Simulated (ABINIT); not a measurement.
**Bethe–Salpeter calculation of CSO (part 1 of 2)**

System: CSO (3 atoms in the cell).
Method: Kohn-Sham DFT of a periodic cell, LDA, PseudoDojo NC SR LDA v0.4 stringent, BSE, no spin polarisation (ABINIT 10.8.3).

The structure derives from a Materials Project entry.

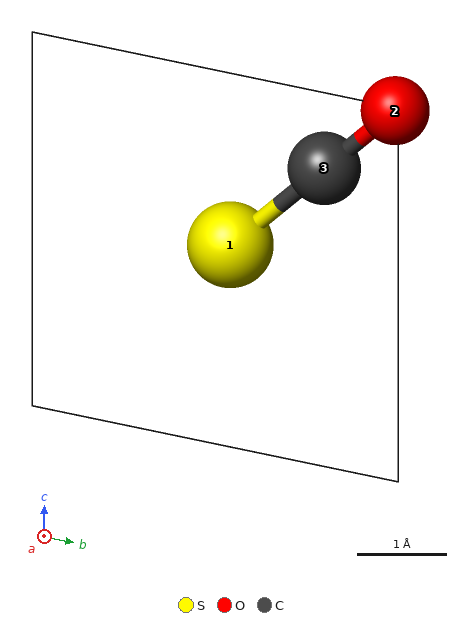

Figure 1. The structure (ball-and-stick view of the cell of the calculation, along the a axis; atoms are numbered from 1 in the order of the input). An atom can appear more than once, as a periodic image. Near neighbours in the periodic cell (some may lie outside the picture): S has 1 C at 1.56 Å; O has 1 C at 1.18 Å; C has 1 O at 1.18 Å and 1 S at 1.56 Å.

### Input
```
ndtset 3

pp_dirpath "./"
pseudos "S.upf, O.upf, C.upf"

structure "poscar:POSCAR"
natom 3

ecut 42.0

kptopt 1
ngkpt 4 4 4
nshiftk 1
shiftk 0.11 0.21 0.31
chksymbreak 0
istwfk *1

ixc 7

occopt 1

nstep 80
diemac 6.0

iomode 3
prteig 0
prtebands 0

nband1 8
tolvrs1 1.0e-12
prtden1 1
prtwf1 0
ngkpt1 4 4 4
nshiftk1 1
shiftk1 0.0 0.0 0.0

iscf2 -2
getden2 1
nband2 18
nbdbuf2 4
tolwfr2 1.0e-12
nstep2 120
prtden2 0

optdriver3 99
getwfk3 2
getden3 1
bs_calctype3 1
mbpt_sciss3 0.8 eV
bs_exchange_term3 1
bs_coulomb_term3 21
mdf_epsinf3 2.22
bs_coupling3 0
bs_algorithm3 2
bs_haydock_niter3 200
bs_haydock_tol3 0.02 0.0
bs_loband3 6
nband3 12
ecutwfn3 25.0
ecuteps3 4.0
bs_freq_mesh3 0.0 15.0 0.05 eV
zcut3 0.15 eV
inclvkb3 2
```

### File POSCAR
```
CSO
1.0
    3.2939890256      1.9017854506      2.0235195782
   -3.2939890256      1.9017854506      2.0235195782
    0.0000000000     -3.8035709013      2.0235195782
S O C
1 1 1
Direct
    0.5410040000      0.5410040000      0.5410040000  S
    0.9914930000      0.9914930000      0.9914930000  O
    0.7977030000      0.7977030000      0.7977030000  C
```

Run as:
```bash
abinit run.abi > log 2>&1
```

### What the program printed
```
.Version 10.8.3 of ABINIT
 DATASET    1 : space group R3 m (#160); Bravais hR (rhombohedral)
================================================================================
 Values of the parameters that define the memory need for DATASET  1.
     intxc =       0    ionmov =       0      iscf =       7    lmnmax =       6
     lnmax =       6     mgfft =      48  mpssoang =       3    mqgrid =    3001
     natom =       3  nloc_mem =       1    nspden =       1   nspinor =       1
    nsppol =       1      nsym =       6    n1xccc =    2501    ntypat =       3
    occopt =       1   xclevel =       1
       mpw =        6714          nfft =      110592          nkpt =          13
================================================================================
================================================================================

 DATASET    2 : space group R3 m (#160); Bravais hR (rhombohedral)
================================================================================
 Values of the parameters that define the memory need for DATASET  2.
     intxc =       0    ionmov =       0      iscf =      -2    lmnmax =       6
     lnmax =       6     mgfft =      48  mpssoang =       3    mqgrid =    3001
     natom =       3  nloc_mem =       1    nspden =       1   nspinor =       1
    nsppol =       1      nsym =       6    n1xccc =    2501    ntypat =       3
    occopt =       1   xclevel =       1
       mpw =        6702          nfft =      110592          nkpt =          64
================================================================================
================================================================================

 DATASET    3 : space group R3 m (#160); Bravais hR (rhombohedral)
================================================================================
 Values of the parameters that define the memory need for DATASET  3.
     intxc =       0    ionmov =       0      iscf =       7    lmnmax =       6
     lnmax =       6     mgfft =      40  mpssoang =       3    mqgrid =    3001
     natom =       3  nloc_mem =       1    nspden =       1   nspinor =       1
    nsppol =       1      nsym =       6    n1xccc =    2501    ntypat =       3
    occopt =       1   xclevel =       1
       mpw =        3081          nfft =       64000          nkpt =          64
================================================================================
================================================================================

--------------------------------------------------------------------------------
------------- Echo of variables that govern the present computation ------------
--------------------------------------------------------------------------------
 -outvars: echo values of preprocessed input variables --------
            acell      1.0000000000E+00  1.0000000000E+00  1.0000000000E+00 Bohr
              amu      3.20660000E+01  1.59994000E+01  1.20110000E+01
  bs_coulomb_term1         11
  bs_coulomb_term2         11
  bs_coulomb_term3         21
     bs_freq_mesh1     0.00000000E+00  0.00000000E+00  3.67493222E-04 Hartree
     bs_freq_mesh2     0.00000000E+00  0.00000000E+00  3.67493222E-04 Hartree
     bs_freq_mesh3     0.00000000E+00  5.51239833E-01  1.83746611E-03 Hartree
 bs_haydock_niter1        100
 bs_haydock_niter2        100
 bs_haydock_niter3        200
        bs_loband1          0
        bs_loband2          0
        bs_loband3          6
      chksymbreak           0
           diemac      6.00000000E+00
             ecut1     4.20000000E+01 Hartree
             ecut2     4.20000000E+01 Hartree
             ecut3     2.50000000E+01 Hartree
          ecuteps1     0.00000000E+00 Hartree
          ecuteps2     0.00000000E+00 Hartree
          ecuteps3     4.00000000E+00 Hartree
          ecutwfn1     0.00000000E+00 Hartree
          ecutwfn2     0.00000000E+00 Hartree
          ecutwfn3     2.50000000E+01 Hartree
           getden1          0
           getden2          1
           getden3          1
           getwfk1          0
           getwfk2          0
           getwfk3          2
             iscf1          7
             iscf2         -2
             iscf3          7
              ixc           7
           jdtset        1    2    3
                       outvar_i_n : Printing only first  50 k-points.
         kptrlatt        4    0    0      0    4    0      0    0    4
          kptrlen      3.25663214E+01
       mbpt_sciss1     0.00000000E+00 Hartree
       mbpt_sciss2     0.00000000E+00 Hartree
       mbpt_sciss3     2.93994577E-02 Hartree
       mdf_epsinf1     0.00000000E+00
       mdf_epsinf2     0.00000000E+00
       mdf_epsinf3     2.22000000E+00
            natom           3
            nband1          8
            nband2         18
            nband3         12
           nbdbuf1          0
           nbdbuf2          4
           nbdbuf3          0
           ndtset           3
            ngfft1         48      48      48
            ngfft2         48      48      48
            ngfft3         40      40      40
             nkpt1         13
             nkpt2         64
             nkpt3         64
           npweps1          0
           npweps2          0
           npweps3        207
            nstep1         80
            nstep2        120
            nstep3         80
             nsym           6
           ntypat           3
        optdriver1          0
        optdriver2          0
        optdriver3         99
           prtden1          1
           prtden2          0
           prtden3          1
        prtebands           0
           prteig           0
            prtwf1          0
            prtwf2          1
            prtwf3          1
            rprim      6.2247371201E+00  3.5938536519E+00  3.8238978132E+00
                      -6.2247371201E+00  3.5938536519E+00  3.8238978132E+00
                       0.0000000000E+00 -7.1877073039E+00  3.8238978132E+00
           shiftk1     0.00000000E+00  0.00000000E+00  0.00000000E+00
           shiftk2     1.10000000E-01  2.10000000E-01  3.10000000E-01
           shiftk3     1.10000000E-01  2.10000000E-01  3.10000000E-01
          spgroup         160
           tolvrs1     1.00000000E-12
           tolvrs2     0.00000000E+00
           tolvrs3     0.00000000E+00
           tolwfr1     0.00000000E+00
           tolwfr2     1.00000000E-12
           tolwfr3     0.00000000E+00
            typat      1  2  3
                       outvars : Printing only first  50 k-points.
           xangst     -7.1305947445E-17 -5.4100597526E-11  3.2841965577E+00
                       6.1499139718E-17 -9.9149541113E-11  6.0189164914E+00
                       1.6834535634E-16 -7.9769947503E-11  4.8425029143E+00
            xcart     -1.3474871182E-16 -1.0223531257E-10  6.2062320376E+00
                       1.1621653105E-16 -1.8736547821E-10  1.1374103744E+01
                       3.1812661805E-16 -1.5074335386E-10  9.1510042719E+00
             xred      5.4100400000E-01  5.4100400000E-01  5.4100400000E-01
                       9.9149300000E-01  9.9149300000E-01  9.9149300000E-01
                       7.9770300000E-01  7.9770300000E-01  7.9770300000E-01
             zcut1     3.67493260E-03 Hartree
             zcut2     3.67493260E-03 Hartree
             zcut3     5.51239833E-03 Hartree
            znucl       16.00000    8.00000    6.00000

================================================================================

 chkinp: Checking input parameters for consistency, jdtset=   1.

 chkinp: Checking input parameters for consistency, jdtset=   2.

 chkinp: Checking input parameters for consistency, jdtset=   3.

================================================================================
== DATASET  1 ==================================================================

--- !DatasetInfo
iteration_state: {dtset: 1, }
dimensions: {natom: 3, nkpt: 13, mband: 8, nsppol: 1, nspinor: 1, nspden: 1, mpw: 6714, }
cutoff_energies: {ecut:  42.0, pawecutdg:  -1.0, }
electrons: {nelect:   1.60000000E+01, charge:   0.00000000E+00, occopt:   1.00000000E+00, tsmear:   1.00000000E-02, }
meta: {optdriver: 0, ionmov: 0, optcell: 0, iscf: 7, paral_kgb: 0, }
...

 Exchange-correlation functional for the present dataset will be:
  LDA: Perdew-Wang 92 LSD fit to Ceperley-Alder data - ixc=7
  J.P.Perdew and Y.Wang, PRB 45, 13244 (1992)

 Real(R)+Recip(G) space primitive vectors, cartesian coordinates (Bohr,Bohr^-1):
 R(1)=  6.2247371  3.5938537  3.8238978  G(1)=  0.0803247  0.0463755  0.0871711
 R(2)= -6.2247371  3.5938537  3.8238978  G(2)= -0.0803247  0.0463755  0.0871711
 R(3)=  0.0000000 -7.1877073  3.8238978  G(3)=  0.0000000 -0.0927509  0.0871711
 Unit cell volume ucvol=  5.1326179E+02 bohr^3
 Angles (23,13,12)=  9.97359550E+01  9.97359550E+01  9.97359550E+01 degrees

 getcut: wavevector=  0.0000  0.0000  0.0000  ngfft=  48  48  48
         ecut(hartree)=     42.000   => boxcut(ratio)=   2.02091

--- Pseudopotential description ------------------------------------------------
- pspini: atom type   1  psp file is ./S.upf
  16.00000   6.00000  180309                  znucl, zion, pspdat
12 -1012 2 -1 1132                            pspcod,pspxc,lmax,lloc,mmax
     nproj     2     2     2

- pspini: atom type   2  psp file is ./O.upf
   8.00000   6.00000  201201                  znucl, zion, pspdat
12 -1012 2 -1 926                             pspcod,pspxc,lmax,lloc,mmax
     nproj     2     2     1

- pspini: atom type   3  psp file is ./C.upf
   6.00000   4.00000  180309                  znucl, zion, pspdat
12 -1012 1 -1 1234                            pspcod,pspxc,lmax,lloc,mmax
     nproj     2     2     0

   3.07884153E+02                                ecore*ucvol(ha*bohr**3)
--------------------------------------------------------------------------------

================================================================================

--- !BeginCycle
iteration_state: {dtset: 1, }
solver: {iscf: 7, nstep: 80, nline: 4, wfoptalg: 0, }
tolerances: {tolvrs: 1.00E-12, }
...

     iter   Etot(hartree)      deltaE(h)  residm     vres2
 ETOT  1  -33.427238237469    -3.343E+01 9.601E-02 1.778E+02
 ETOT  2  -33.513728769332    -8.649E-02 1.345E-03 3.730E+02
 ETOT  3  -33.565937037879    -5.221E-02 7.571E-04 1.095E+01
 ETOT  4  -33.563884772852     2.052E-03 5.356E-05 2.290E+01
 ETOT  5  -33.567409694670    -3.525E-03 1.135E-04 2.240E+00
 ETOT  6  -33.567740215417    -3.305E-04 9.549E-06 3.498E-02
 ETOT  7  -33.567747787427    -7.572E-06 1.669E-07 5.054E-03
 ETOT  8  -33.567748388657    -6.012E-07 2.880E-08 1.751E-04
 ETOT  9  -33.567748427267    -3.861E-08 5.076E-10 1.314E-05
 ETOT 10  -33.567748428387    -1.121E-09 2.099E-11 3.565E-06
 ETOT 11  -33.567748428833    -4.455E-10 1.388E-11 2.167E-07
 ETOT 12  -33.567748428861    -2.877E-11 6.170E-13 1.528E-08
 ETOT 13  -33.567748428864    -2.331E-12 1.028E-13 1.184E-09
 ETOT 14  -33.567748428864    -6.395E-13 3.063E-15 1.122E-10
 ETOT 15  -33.567748428864     4.619E-13 3.907E-16 2.472E-12
 ETOT 16  -33.567748428864    -3.908E-13 3.591E-18 1.529E-12
 ETOT 17  -33.567748428864     3.553E-13 4.874E-18 1.813E-14

 At SCF step   17       vres2   =  1.81E-14 < tolvrs=  1.00E-12 =>converged.

 Cartesian components of stress tensor (hartree/bohr^3)
  sigma(1 1)=  3.23403528E-05  sigma(3 2)=  1.97851360E-14
  sigma(2 2)=  3.23403528E-05  sigma(3 1)=  0.00000000E+00
  sigma(3 3)=  1.65859898E-04  sigma(2 1)=  0.00000000E+00

--- !ResultsGS
iteration_state: {dtset: 1, }
comment   : Summary of ground state results
lattice_vectors:
- [  6.2247371,   3.5938537,   3.8238978, ]
- [ -6.2247371,   3.5938537,   3.8238978, ]
- [  0.0000000,  -7.1877073,   3.8238978, ]
lattice_lengths: [   8.14158,    8.14158,    8.14158, ]
lattice_angles: [ 99.736,  99.736,  99.736, ] # degrees, (23, 13, 12)
lattice_volume:   5.1326179E+02
convergence: {deltae:  3.553E-13, res2:  1.813E-14, residm:  4.874E-18, diffor: null, }
etotal    :  -3.35677484E+01
entropy   :   0.00000000E+00
fermie    :  -1.09534779E-01
cartesian_stress_tensor: # hartree/bohr^3
- [  3.23403528E-05,   0.00000000E+00,   0.00000000E+00, ]
- [  0.00000000E+00,   3.23403528E-05,   1.97851360E-14, ]
- [  0.00000000E+00,   1.97851360E-14,   1.65859898E-04, ]
pressure_GPa:  -2.2609E+00
xred      :
- [  5.4100E-01,   5.4100E-01,   5.4100E-01,  S]
- [  9.9149E-01,   9.9149E-01,   9.9149E-01,  O]
- [  7.9770E-01,   7.9770E-01,   7.9770E-01,  C]
cartesian_forces: # hartree/bohr
- [ -3.68125009E-19,   9.13867416E-19,   3.03655974E-03, ]
- [  5.18712606E-19,  -6.19773481E-19,  -2.46158771E-02, ]
- [ -1.50587597E-19,  -2.94093935E-19,   2.15793173E-02, ]
force_length_stats: {min:   3.03655974E-03, max:   2.46158771E-02, mean:   1.64105847E-02, }
...

 Integrated electronic density in atomic spheres:
 ------------------------------------------------
 Atom  Sphere_radius  Integrated_density
    1        2.00000          4.02221055
    2        2.00000          6.50253335
    3        2.00000          5.08621616
================================================================================

 ----iterations are completed or convergence reached----
```

Time and hardware: the ABINIT run behind this (3 atoms in its input) needed 4.3 min of wall time on one thread of Arm Neoverse V1. The host was shared with other jobs, which can slow a run.
